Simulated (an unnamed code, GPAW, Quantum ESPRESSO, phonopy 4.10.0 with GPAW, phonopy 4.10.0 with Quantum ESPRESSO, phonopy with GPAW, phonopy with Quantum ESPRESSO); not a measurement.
# TlBr (Pm-3m): converging finite-displacement phonons

Aim: how the phonons of TlBr (Pm-3m) from displaced cells move with one setting.

Program: Quantum ESPRESSO 7.5. Level of theory: DFT PBE, scalar-relativistic, plane waves, JTH PAW pseudopotentials (first level). Results are calculated unless marked as measured.

### 1. Starting point

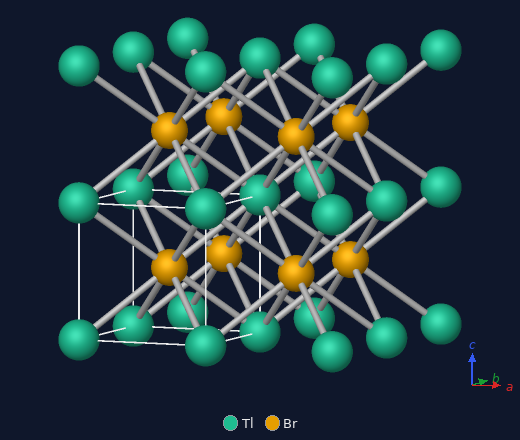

Start, viewed slightly off an axis; thallium teal, bromine orange. 2×2×2 cells are drawn. Some periodic images of atoms are drawn too.

Structure file:

```cif
data_structure
_symmetry_space_group_name_H-M 'P 1'
_symmetry_Int_Tables_number 1
_cell_length_a 3.9800
_cell_length_b 3.9800
_cell_length_c 3.9800
_cell_angle_alpha 90.000
_cell_angle_beta 90.000
_cell_angle_gamma 90.000
_cell_volume 63.04
loop_
_atom_site_label
_atom_site_type_symbol
_atom_site_fract_x
_atom_site_fract_y
_atom_site_fract_z
_atom_site_occupancy
Tl1 Tl 0.00000 0.00000 0.00000 1
Br2 Br 0.50000 0.50000 0.50000 1
```

### 2. A first look

A cheap run with smearing and empty bands tells whether the crystal has a gap, which sets the smearing width and the k meshes later on.

This step: DFT PBE, scalar-relativistic, plane waves, PAW; PAW set soft_1 (unnamed code).

Input file input.yaml:

```yaml
crystal:
  lattice:
    - [3.98, 0.0, 0.0]
    - [0.0, 3.98, 0.0]
    - [0.0, 0.0, 3.98]
  atoms:
    - { symbol: Tl, position: [0.0, 0.0, 0.0] }
    - { symbol: Br, position: [0.5, 0.5, 0.5] }
kpoints:
  mp_grid: { grid: [4, 4, 4] }
hamiltonian:
  xc: pbe
  pseudopotentials: { kind: paw, paw: { folder: soft_1 } }
scf:
  occupations: { method: gaussian, width: 0.1 }
output:
  forces: true
  stress: true
  eigenvalues: true
```

Launch:

```console
dft run input.yaml --threads 2 --pin off --max-ram 5120MiB --backend cpu --events-out ev --progress --plain --runs-dir out
```

Numbers of over 12 decimals in the logs are rounded to 6 here.

The log of the run:

```text
Engine: dft, aarch64-unknown-linux-gnu
Pseudopotentials: kind: paw
Pseudopotential: Tl, paw, valence charge 13, recommended cutoff 420 eV (normal), soft_1/Tl.paw
Pseudopotential: Br, paw, valence charge 7, recommended cutoff 420 eV (normal), soft_1/Br.paw
Functional definition: PBE
  parameter kappa = 0.804
  parameter beta = 0.066725
  exchange = pbe_x(kappa = kappa, mu = beta*pi^2/3)
  correlation = pbe_c(beta = beta)
Crystal: 2 atoms, lattice volume = 63.045 Å³
Basis set: ecut = 420 eV, 1237 PW (Γ), exchange–correlation on 54×54×54 points (8 copies of the dense FFT grid, shifted against one another)
Bands: 14, of which v1, the nominal top of the filled ones, is band 10 counted from 1 (9 counted from 0)
Symmetry: 48 space group operations
Space group: Pm-3m (ITA 221), of the structure as read, at distance tolerance 4.0e-5 Å
k-points: 10 of 64
[...]
E_aug_tail   = -0.000044  (compensation charges beyond the density's cutoff)
  E_ewald      = -1382.950630
  E_smearing   = -0.000000  (= −TS)
  E_closure    = -0.000000  (closes the sum)
  Σ components = -14231.168025   (vs F -14231.168025, Δ=0.00e0)
--- Forces (eV/Å), atoms counted from 1 ---
  atom   1  Tl     0.00000000     0.00000000     0.00000000
  atom   2  Br     0.00000000    -0.00000000    -0.00000000
  max |Σ_I F_I| component: 4.80e-30 eV/Å
--- Stress (GPa, compression-positive) ---
        1.355227       0.000000       0.000000
        0.000000       1.355227       0.000000
        0.000000       0.000000       1.355227
  P = ⅓ Tr σ = 1.3552 GPa (13.552 kbar)
--- Band table (eV; the first three rows and the last of 10) ---
  k-point 0: bands = [... 6 lower, 0.5985, 3.9570, 3.9570, 3.9570, 12.2652, 12.2652, 12.4815, 12.4815]
  k-point 1: bands = [... 6 lower, 0.1454, 4.1931, 4.1931, 4.3374, 9.3343, 11.7400, 11.7400, 12.6413]
  k-point 2: bands = [... 6 lower, -0.2869, 4.4580, 4.4580, 5.2568, 7.1121, 11.0190, 11.0190, 13.2640]
  k-point 9: bands = [... 6 lower, 2.4911, 3.3394, 3.3394, 3.3394, 7.3946, 7.3946, 7.3946, 18.0671]
[key lines of the parts left out:]
SCF converged after 7 iterations
Free energy (F): -14231.168025 eV
Fermi energy:    6.184440 eV
```

Elapsed: 0.91 s, on 2 threads of Arm Neoverse V2, shared host; peak memory 0.27 GiB.

Numbers from this step:

* pressure: 1.355 GPa
* gap on the k-mesh: 1.855 eV
* volume per atom: 31.52 Å³

A gap of 1.9 eV opens on this mesh, so the crystal is taken as an insulator; the start stands at 1.4 GPa.

### 3. The level's own cell, Quantum ESPRESSO PBE

A level has its own equilibrium cell, which is sought here; levels that aren't relaxed below take the first one's cell. Plane waves with JTH PAW potentials: the basis doesn't move with the atoms and converges with the cutoff.

This step: DFT PBE, scalar-relativistic, plane waves, JTH PAW pseudopotentials (Quantum ESPRESSO 7.5).

Input file relax.py:

```python
import os
import numpy as np
from ase.io import read, write
from ase.calculators.espresso import Espresso, EspressoProfile
from ase.constraints import FixSymmetry
from ase.optimize import BFGS
from ase.filters import FrechetCellFilter

def calculator(label):
    return Espresso(profile=EspressoProfile(command='mpirun -n 2 pw.x -nk 2', pseudo_dir=os.path.abspath('pseudo')), directory=label,
                    pseudopotentials={'Tl': 'Tl.upf', 'Br': 'Br.upf'}, kpts=(6, 6, 6),
                    input_data=dict(ecutwfc=54.0, ecutrho=270.0, occupations='smearing', smearing='gaussian', degauss=0.002, conv_thr=1e-10,
                                    mixing_beta=0.7, electron_maxstep=200, tprnfor=True, tstress=True))

atoms = read('POSCAR')
atoms.set_constraint(FixSymmetry(atoms, symprec=1e-3))
atoms.calc = calculator('relax')
opt = BFGS(FrechetCellFilter(atoms), trajectory='relax.traj')
if not opt.run(fmax=0.002, steps=80):
    raise RuntimeError('relaxation not converged')
print('cell', atoms.cell.cellpar().round(4), 'volume per atom', round(atoms.get_volume() / len(atoms), 4))
```

Input file POSCAR:

```
Tl Br
 1.0000000000000000
     3.9800000000000000    0.0000000000000000    0.0000000000000000
     0.0000000000000000    3.9800000000000000    0.0000000000000000
     0.0000000000000000    0.0000000000000000    3.9800000000000000
 Tl  Br 
   1   1
Direct
  0.0000000000000000  0.0000000000000000  0.0000000000000000
  0.4999999999999999  0.4999999999999999  0.4999999999999999
```

Launch:

```console
python relax.py
```

The log of the run:

```text
[clock times left out]
Step          Energy          fmax
BFGS:    0   -14167.241401        0.193076
BFGS:    1   -14167.243449        0.174230
BFGS:    2   -14167.253400        0.002325
BFGS:    3   -14167.253418        0.000121
cell [ 4.0373  4.0373  4.0373 90.     90.     90.    ] volume per atom 32.9043
```

Relaxation path:

```tsv
step	energy less that of the first step (eV)	volume (Å³)
1	0.0000	63.04
2	-0.0020	63.31
3	-0.0120	65.77
4	-0.0120	65.81
```

```tsv
conventional cell, symmetrised	before	after	change
a (Å)	3.980	4.037	+1.4 %
b (Å)	3.980	4.037	+1.4 %
c (Å)	3.980	4.037	+1.4 %
volume (Å³/atom)	31.52	32.90	+4.4 %
```

The relaxed structure:

```xyz
2
Lattice="4.0373 0.0000 0.0000 0.0000 4.0373 0.0000 0.0000 0.0000 4.0373" Properties=species:S:1:pos:R:3 pbc="T T T"
Tl    0.0000    0.0000    0.0000
Br    2.0187    2.0187    2.0187
```

Numbers from this step:

- volume per atom: 32.90 Å³

The cutoff is raised for this step, since the stress converges more slowly than the forces and a low one would shrink the cell.

### 4. Displaced cells, Quantum ESPRESSO PBE (own cell)

At the zone centre all cells move alike, so single atoms of the unit cell are moved, by 0.02 Å along the few directions that symmetry leaves unlike. A plane-wave run of another program serves as the yardstick of the series.

Input file forces.py:

```python
import os
import numpy as np
from ase.io import read, write
from ase.calculators.espresso import Espresso, EspressoProfile
from glob import glob

def calculator(label):
    return Espresso(profile=EspressoProfile(command='mpirun -n 2 pw.x -nk 2', pseudo_dir=os.path.abspath('pseudo')), directory=label,
                    pseudopotentials={'Tl': 'Tl.upf', 'Br': 'Br.upf'}, kpts=(6, 6, 6),
                    input_data=dict(ecutwfc=40.0, ecutrho=200.0, occupations='smearing', smearing='gaussian', degauss=0.002, conv_thr=1e-10,
                                    mixing_beta=0.7, electron_maxstep=200, tprnfor=True, tstress=False))

forces = []
for name in sorted(glob('POSCAR-*')):
    atoms = read(name, format='vasp')
    atoms.calc = calculator(name.replace('POSCAR', 'disp'))
    forces.append(atoms.get_forces())
    print(name, 'energy', round(atoms.get_potential_energy(), 6), 'eV  largest force', round(float(abs(forces[-1]).max()), 5), 'eV/A', flush=True)
np.save('forces.npy', np.array(forces))
```

Input file POSCAR:

```
Tl Br
 1.0000000000000000
     4.0373289000000012    0.0000000000000000    0.0000000000000000
     0.0000000000000000    4.0373289000000012    0.0000000000000000
     0.0000000000000000    0.0000000000000000    4.0373289000000012
 Tl  Br 
   1   1
Direct
  0.0000000000000000  0.0000000000000000  0.0000000000000000
  0.5000000000000000  0.5000000000000000  0.5000000000000000
```

Input file displace.py:

```python
import phonopy
from phonopy.interface.calculator import read_crystal_structure, write_supercells_with_displacements

cell, info = read_crystal_structure('POSCAR', interface_mode='vasp')
ph = phonopy.Phonopy(cell, supercell_matrix=[1, 1, 1], primitive_matrix='P')
ph.generate_displacements(distance=0.02)
write_supercells_with_displacements('vasp', ph.supercell, ph.supercells_with_displacements)
ph.save('phonopy_disp.yaml')
print(len(ph.supercells_with_displacements), 'displaced supercells of', len(ph.supercell), 'atoms')
```

Launch:

```console
python displace.py
python forces.py
```

The log of the run:

```text
POSCAR-001 energy -14167.230773 eV  largest force 0.00189 eV/A
POSCAR-002 energy -14167.230789 eV  largest force 0.00124 eV/A
```

Hardware: 2 MPI ranks.

The largest force components lie between 0.0012 and 0.0019 eV/Å; forces this small want a tight SCF. Moving one of two atoms equals moving the other the opposite way, so to first order the two forces should match; they don't, which points to a grid ripple or an electronic state that jumps, and the modes from them can't be trusted.

### 5. Force constants by phonopy, Quantum ESPRESSO PBE (own cell)

Forces over shifts give the constants, symmetry fills in the rest, and the drift of the forces is removed so that the acoustic modes vanish at Γ.

Input file phonons.py:

```python
import numpy as np
import phonopy

ph = phonopy.load('phonopy_disp.yaml', produce_fc=False, is_nac=False)
f = np.load('forces.npy')
ph.forces = f - f.mean(axis=1, keepdims=True)
ph.produce_force_constants()
ph.symmetrize_force_constants()
ph.run_qpoints([[0, 0, 0]])
print('THz', np.round(ph.qpoints.frequencies[0], 3))
ph.set_irreps([0, 0, 0], degeneracy_tolerance=0.05)
ph.show_irreps()
```

Launch:

```console
python phonons.py
```

The log of the run:

```text
THz [-0.    -0.    -0.     0.577  0.577  0.577]

-------------------------------
  Irreducible representations
-------------------------------
q-point: [0. 0. 0.]
Point group: m-3m
Point group at q-point: m-3m

Original rotation matrices:

     1         2         3         4         5         6
 --------  --------  --------  --------  --------  --------
  1  0  0  -1  0  0   0 -1  0   0  1  0  -1  0  0   1  0  0
  0  1  0   0 -1  0   1  0  0  -1  0  0   0 -1  0   0  1  0
  0  0  1   0  0 -1   0  0  1   0  0 -1   0  0  1   0  0 -1

     7         8         9        10        11        12
 --------  --------  --------  --------  --------  --------
  0  1  0   0 -1  0   1  0  0  -1  0  0   0 -1  0   0  1  0
 -1  0  0   1  0  0   0 -1  0   0  1  0  -1  0  0   1  0  0
  0  0  1   0  0 -1   0  0 -1   0  0  1   0  0 -1   0  0  1

    13        14        15        16        17        18
 --------  --------  --------  --------  --------  --------
 -1  0  0   1  0  0   0  1  0   0 -1  0   0  0  1   0  0 -1
  0  1  0   0 -1  0   1  0  0  -1  0  0   1  0  0  -1  0  0
  0  0 -1   0  0  1   0  0 -1   0  0  1   0  1  0   0 -1  0

    19        20        21        22        23        24
 --------  --------  --------  --------  --------  --------
  0  0  1   0  0 -1   0  0  1   0  0 -1   0  0  1   0  0 -1
  0 -1  0   0  1  0  -1  0  0   1  0  0   0  1  0   0 -1  0
  1  0  0  -1  0  0   0 -1  0   0  1  0  -1  0  0   1  0  0

    25        26        27        28        29        30
 --------  --------  --------  --------  --------  --------
  0  0 -1   0  0  1   0  0 -1   0  0  1   0  0 -1   0  0  1
  1  0  0  -1  0  0   0 -1  0   0  1  0  -1  0  0   1  0  0
  0 -1  0   0  1  0  -1  0  0   1  0  0   0  1  0   0 -1  0

    31        32        33        34        35        36
 --------  --------  --------  --------  --------  --------
  0  0 -1   0  0  1   0  1  0   0 -1  0   1  0  0  -1  0  0
[...]
37        38        39        40        41        42
 --------  --------  --------  --------  --------  --------
[...]
43        44        45        46        47        48
 --------  --------  --------  --------  --------  --------
[...]
Transformation matrix:

 1.000  0.000  0.000
 0.000  1.000  0.000
 0.000  0.000  1.000

Rotation matrices after transformation matrix:

     E         i        C4        S4       C4^2       sgh
 --------  --------  --------  --------  --------  --------
[...]
C4        S4       C4^2       sgh       C2        sgd
 --------  --------  --------  --------  --------  --------
[...]
C4^2       sgh       C2        sgd       C3        S6
 --------  --------  --------  --------  --------  --------
[...]
C2        sgd       C3        S6        C4        S4
 --------  --------  --------  --------  --------  --------
[...]
C3        S6        C2        sgd       C3        S6
 --------  --------  --------  --------  --------  --------
[...]
C4        S4        C3        S6        C4        S4
 --------  --------  --------  --------  --------  --------
[...]
0  1  0   0 -1  0   0  0  1   0  0 -1   0  0  1   0  0 -1
  1  0  0  -1  0  0   1  0  0  -1  0  0   0 -1  0   0  1  0

    C3        S6        C2        sgd       C3        S6
 --------  --------  --------  --------  --------  --------
  0 -1  0   0  1  0  -1  0  0   1  0  0   0 -1  0   0  1  0
  0  0  1   0  0 -1   0  0  1   0  0 -1   0  0 -1   0  0  1
 -1  0  0   1  0  0   0  1  0   0 -1  0   1  0  0  -1  0  0

    C2        sgd       C3        S6        C4        S4
 --------  --------  --------  --------  --------  --------
 -1  0  0   1  0  0   0  1  0   0 -1  0   1  0  0  -1  0  0
  0  0 -1   0  0  1   0  0 -1   0  0  1   0  0 -1   0  0  1
  0 -1  0   0  1  0  -1  0  0   1  0  0   0  1  0   0 -1  0

Character table:

  1 (  -0.000): T1u
    ( 3,   0.0) ( 3, 180.0) ( 1,   0.0) ( 1, 180.0) ( 1, 180.0) ( 1,   0.0)
    ( 1,   0.0) ( 1, 180.0) ( 1, 180.0) ( 1,   0.0) ( 1, 180.0) ( 1,   0.0)
    ( 1, 180.0) ( 1,   0.0) ( 1, 180.0) ( 1,   0.0) ( 0,   0.0) ( 0,   0.0)
    ( 1, 180.0) ( 1,   0.0) ( 0,   0.0) ( 0,   0.0) ( 1,   0.0) ( 1, 180.0)
    ( 0,   0.0) ( 0,   0.0) ( 1, 180.0) ( 1,   0.0) ( 0,   0.0) ( 0,   0.0)
    ( 1,   0.0) ( 1, 180.0) ( 0,   0.0) ( 0,   0.0) ( 1,   0.0) ( 1, 180.0)
    ( 0,   0.0) ( 0,   0.0) ( 1, 180.0) ( 1,   0.0) ( 0,   0.0) ( 0,   0.0)
    ( 1, 180.0) ( 1,   0.0) ( 0,   0.0) ( 0,   0.0) ( 1,   0.0) ( 1, 180.0)

  4 (   0.577): T1u
    ( 3,   0.0) ( 3, 180.0) ( 1,   0.0) ( 1, 180.0) ( 1, 180.0) ( 1,   0.0)
    ( 1,   0.0) ( 1, 180.0) ( 1, 180.0) ( 1,   0.0) ( 1, 180.0) ( 1,   0.0)
    ( 1, 180.0) ( 1,   0.0) ( 1, 180.0) ( 1,   0.0) ( 0,   0.0) ( 0,   0.0)
    ( 1, 180.0) ( 1,   0.0) ( 0,   0.0) ( 0,   0.0) ( 1,   0.0) ( 1, 180.0)
    ( 0,   0.0) ( 0,   0.0) ( 1, 180.0) ( 1,   0.0) ( 0,   0.0) ( 0,   0.0)
    ( 1,   0.0) ( 1, 180.0) ( 0,   0.0) ( 0,   0.0) ( 1,   0.0) ( 1, 180.0)
    ( 0,   0.0) ( 0,   0.0) ( 1, 180.0) ( 1,   0.0) ( 0,   0.0) ( 0,   0.0)
    ( 1, 180.0) ( 1,   0.0) ( 0,   0.0) ( 0,   0.0) ( 1,   0.0) ( 1, 180.0)
```

Numbers from this step:

- highest optical zone-centre mode (no LO-TO term): 19.23 cm⁻¹
- lowest optical zone-centre mode: 19.23 cm⁻¹

No LO-TO term; unit eigenvectors of the mass-weighted matrix. Modes at Γ, with each element's share of the kinetic energy:

```tsv
mode	frequency (cm⁻¹)	symmetry	Tl %	Br %
1	0.0	T1u	72	28
2	0.0	T1u	72	28
3	0.0	T1u	72	28
4	19.2	T1u	28	72
5	19.2	T1u	28	72
6	19.2	T1u	28	72
```

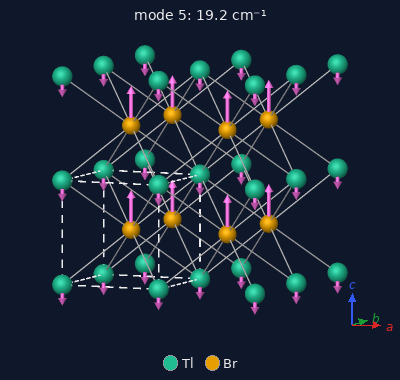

Displacement patterns of mode 5 at Γ; arrows are exaggerated. 2×2×2 cells are drawn. Some periodic images of atoms are drawn too.

The lowest optical mode at Γ lies at 19 cm⁻¹.

### 6. Forces on displaced atoms, k mesh 8×8×8

Forces are sums over the zone, so the k mesh is scanned at a fixed cell. Plane waves don't move with the atoms and converge with the cutoff; the PAW setups add fixed atomic parts.

This step: DFT PBE, scalar-relativistic, plane waves, GPAW PAW setups (GPAW 26.7.0).

Input file forces.py:

```python
import os
import numpy as np
from ase.io import read, write
from gpaw import GPAW, PW, FermiDirac
from glob import glob
from ase.parallel import parprint, world

def calculator(label):
    return GPAW(mode=PW(500), xc='PBE', kpts={'size': (8, 8, 8), 'gamma': True}, occupations=FermiDirac(0.01),
                convergence={'forces': 1e-4, 'density': 1e-7}, maxiter=200, txt=label + '.txt')

forces = []
for name in sorted(glob('POSCAR-*')):
    atoms = read(name, format='vasp')
    atoms.calc = calculator(name.replace('POSCAR', 'disp'))
    forces.append(atoms.get_forces())
    parprint(name, 'energy', round(atoms.get_potential_energy(), 6), 'eV  largest force', round(float(abs(forces[-1]).max()), 5), 'eV/A', flush=True)
if world.rank == 0:
    np.save('forces.npy', np.array(forces))
```

POSCAR is that of step 4.

displace.py is that of step 4.

Launch:

```console
python displace.py
mpirun -n 2 gpaw python forces.py
```

The log of the run:

```text
POSCAR-001 energy -5.765872 eV  largest force 0.00167 eV/A
POSCAR-002 energy -5.765872 eV  largest force 0.00167 eV/A
```

The largest force component is 0.0017 eV/Å; forces this small want a tight SCF.

### 7. Force constants by phonopy, k mesh 8×8×8

phonons.py is that of step 5.

Launch:

```console
python phonons.py
```

The log of the run:

```text
THz [-0.     0.     0.     0.594  0.594  0.594]

-------------------------------
  Irreducible representations
-------------------------------
q-point: [0. 0. 0.]
Point group: m-3m
Point group at q-point: m-3m

Original rotation matrices:

     1         2         3         4         5         6
 --------  --------  --------  --------  --------  --------
  1  0  0  -1  0  0   0 -1  0   0  1  0  -1  0  0   1  0  0
  0  1  0   0 -1  0   1  0  0  -1  0  0   0 -1  0   0  1  0
  0  0  1   0  0 -1   0  0  1   0  0 -1   0  0  1   0  0 -1

     7         8         9        10        11        12
 --------  --------  --------  --------  --------  --------
[...]
13        14        15        16        17        18
 --------  --------  --------  --------  --------  --------
[...]
37        38        39        40        41        42
[...]
43        44        45        46        47        48
[...]
Transformation matrix:

 1.000  0.000  0.000
 0.000  1.000  0.000
 0.000  0.000  1.000

[...]
C4        S4       C4^2       sgh       C2        sgd
[...]
C4^2       sgh       C2        sgd       C3        S6
[...]
C2        sgd       C3        S6        C4        S4
[...]
C3        S6        C2        sgd       C3        S6
[...]
C4        S4        C3        S6        C4        S4
[...]
C3        S6        C2        sgd       C3        S6
 --------  --------  --------  --------  --------  --------
[...]
C2        sgd       C3        S6        C4        S4
 --------  --------  --------  --------  --------  --------
[...]
0  0 -1   0  0  1   0  0 -1   0  0  1   0  0 -1   0  0  1
  0 -1  0   0  1  0  -1  0  0   1  0  0   0  1  0   0 -1  0

Character table:

  1 (  -0.000): T1u
    ( 3,   0.0) ( 3, 180.0) ( 1,   0.0) ( 1, 180.0) ( 1, 180.0) ( 1,   0.0)
    ( 1,   0.0) ( 1, 180.0) ( 1, 180.0) ( 1,   0.0) ( 1, 180.0) ( 1,   0.0)
    ( 1, 180.0) ( 1,   0.0) ( 1, 180.0) ( 1,   0.0) ( 0,   0.0) ( 0,   0.0)
[...]
4 (   0.594): T1u
[...]
( 0,   0.0) ( 0,   0.0) ( 1, 180.0) ( 1,   0.0) ( 0,   0.0) ( 0,   0.0)
    ( 1, 180.0) ( 1,   0.0) ( 0,   0.0) ( 0,   0.0) ( 1,   0.0) ( 1, 180.0)
```

The highest optical mode goes from 19.2 cm⁻¹ in the first run to 19.8 cm⁻¹ in the same cell.

### 8. The two compared: Quantum ESPRESSO PBE JTH PAW 40 (own cell) and GPAW PBE 500, k 8x8x8

Modes are matched by rank at each shared wavevector, so modes of unlike symmetry can be paired where their order differs.

Worked out from the results:

```yaml
root_mean_square_difference: 0.58 cm⁻¹
largest_difference: 0.58 cm⁻¹
```

Mode numbers are those of the first run; the acoustic modes at Γ are left out. Frequencies side by side, by row:

```tsv
q (reciprocal lattice)	mode	Quantum ESPRESSO PBE JTH PAW 40 (own cell) (cm⁻¹)	GPAW PBE 500, k 8x8x8 (cm⁻¹)
0 0 0	4	19.23	19.81
0 0 0	5	19.23	19.81
0 0 0	6	19.23	19.81
```

The largest difference on the solved modes is 0.58 cm⁻¹, 3.0 % of the first level's highest frequency.

### 9. Displaced cells, k mesh 2×2×2

forces.py, as its differences from that of step 6:

```diff
@@ -8,3 +8,3 @@
 def calculator(label):
-    return GPAW(mode=PW(500), xc='PBE', kpts={'size': (8, 8, 8), 'gamma': True}, occupations=FermiDirac(0.01),
+    return GPAW(mode=PW(500), xc='PBE', kpts={'size': (2, 2, 2), 'gamma': True}, occupations=FermiDirac(0.01),
                 convergence={'forces': 1e-4, 'density': 1e-7}, maxiter=200, txt=label + '.txt')
```

POSCAR is that of step 6.

displace.py is that of step 6.

Launch:

```console
python displace.py
mpirun -n 2 gpaw python forces.py
```

The log of the run:

```text
POSCAR-001 energy -5.325495 eV  largest force 0.02704 eV/A
POSCAR-002 energy -5.325495 eV  largest force 0.02698 eV/A
```

The largest force component is 0.027 eV/Å.

(Continued in part 2 of 2.)

[Host names and launcher messages were left out of these logs when they were recorded.]

[Logs are printed without paths, hosts, clocks, repeated set-up lines and the standing remarks that a program may print on its own settings, such as how far it seeks lower states.]

[Hosts, paths, dates, database ids (printed as entryN), source tags and the programs' standing remarks are cut or masked in the printed files.]
